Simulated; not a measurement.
# Ga₂O₃: thermopower of holes and electrons

Ga₂O₃ in the trigonal space group R3̄c, a = 4.997 Å and c = 13.451 Å. The bands were computed in the unnamed code with PBE on 12 × 12 × 12 k-points. The curves assume rigid bands and one relaxation time τ for all carriers.

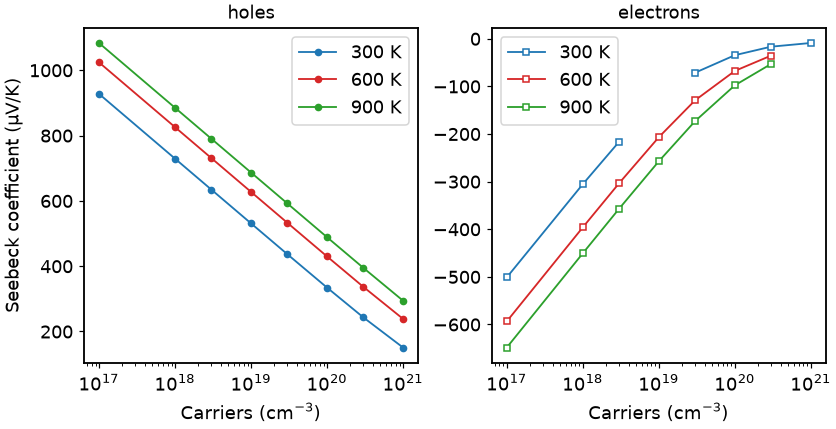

With 10²⁰ carriers per cm³ at 300 K, holes give 334 µV/K and electrons −35 µV/K. The larger value goes with the band edge that holds more states: the density-of-states masses at 300 K are 7.1 m_e for holes and 0.23 m_e for electrons, all valleys counted. At every doping shown |S| is larger at 900 K than at 300 K. Points that the mesh of k-points doesn't resolve are missing.

Measured cost of this study's runs, whether or not they are used above (unnamed code, PBE, Ga2O3, 10 atoms, k-mesh 6×6×6, cutoff 420 eV), all on 4 threads of Intel Xeon at 2.50GHz (Skylake/Cascade Lake), shared host:

| run | dense mesh | runs | wall time |
| --- | --- | --- | --- |
| SCF | – | 1 | 14 s |
| SCF, dense-mesh levels and bands, from a saved state | 12×12×12 | 1 | 51 s |
| SCF and states at listed k-points, from a saved state | – | 2 | 15 to 44 s each |

Each time is that of one step. Some steps read the files of earlier runs, which need not all be listed here.
